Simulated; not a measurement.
System: the Zr²⁺ ion, configuration [Kr] 4d2 (4d3/2: 2). Level of theory: Dirac Kohn-Sham, AM05, spin-unpolarised, spherical densities, point nucleus. Computed with the in-house radial solver.

```
Z 40
configuration [Kr] 4d2 5s0 5p0 4f0 5d0
relativity Dirac
functional am05,am05
spin unpolarised
j_filling energy
nucleus point
c 137.035999084
```

Launched within a batch that task.json describes:
```bash
python run_ks.py task.json out
```

Wanted: the large and small radial components of the 4d3/2 spinor.

The spinor has κ = 2: the large component has l = 2 and 1 radial node (r = 0.578 bohr), the small one has l = 1. The small component carries 0.0093 % of the norm; ⟨r⟩ = 1.99 bohr and the eigenvalue is −17.3 eV.

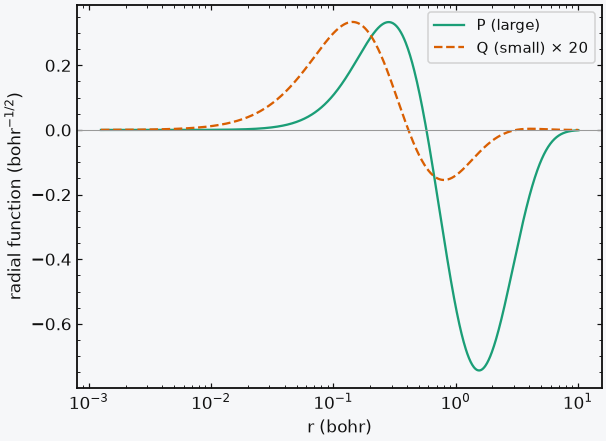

Cost: the run behind this took 0.13 s on one thread (processor not recorded).
